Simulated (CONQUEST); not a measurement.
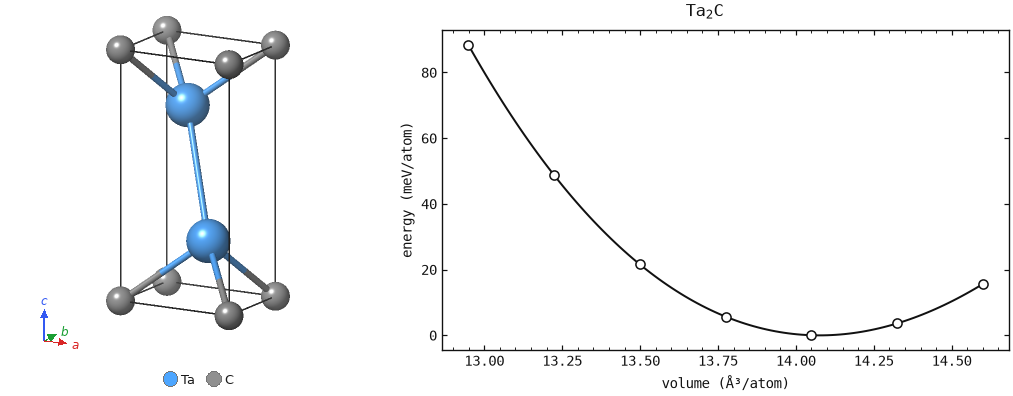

Plotted: energy against volume for Ta₂C, space group P-3m1 (No. 164). The conventional cell is drawn beside the plot.

The given structure:
```
Ta C
1.0
     3.10590    0.00000    0.00000
     0.00000    4.94640    0.00000
     0.00000    0.00000    5.37958
Ta C
4 2
Direct
  0.00000 0.74799 0.33333
  0.50000 0.74799 0.83333
  0.00000 0.25201 0.66667
  0.50000 0.25201 0.16667
  0.00000 0.00000 0.00000
  0.50000 0.00000 0.50000
```

Method: DFT in numerical atomic orbitals with pseudopotentials, no spin polarisation; energies at scaled volumes of the given cell, shape and fractions fixed, counted from the fit's minimum, third-order Birch-Murnaghan fit (CONQUEST 1.3). Level: PBE.

k mesh 9×6×5; occupations Fermi–Dirac; smearing width 0.05 eV; potentials PseudoDojo NC PBE; program settings basis DZP, grid points 32,48,60.

This calculation gives: equilibrium volume 14.08 Å³/atom and bulk modulus 273 GPa.

Now C is replaced by N on all its sites, which gives Ta₂N in the same structure. What happens?

The equilibrium volume falls from 14.08 to 13.66 Å³/atom (−3.0 %) and the bulk modulus rises from 273 to 283 GPa (+3.7 %).

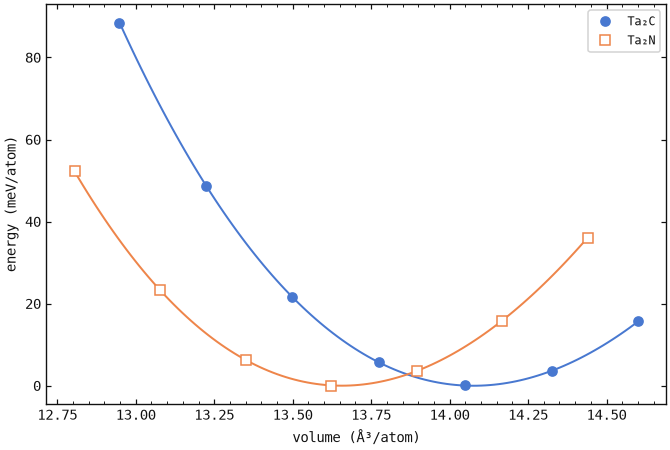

The two results together.

For both, limits of the calculation: shape and atomic fractions are frozen while scaling, which makes layered, chain and framework solids too stiff.

V0 and the bulk modulus come from third-order Birch–Murnaghan fits.

Of two timed runs behind this (PBE equation of state), the shorter took 16 min of wall time and the longer 23 min, on one thread of AMD EPYC 7B13 (Zen 3) or Intel Xeon Platinum 8581C (Emerald Rapids). The hosts were shared with other jobs.
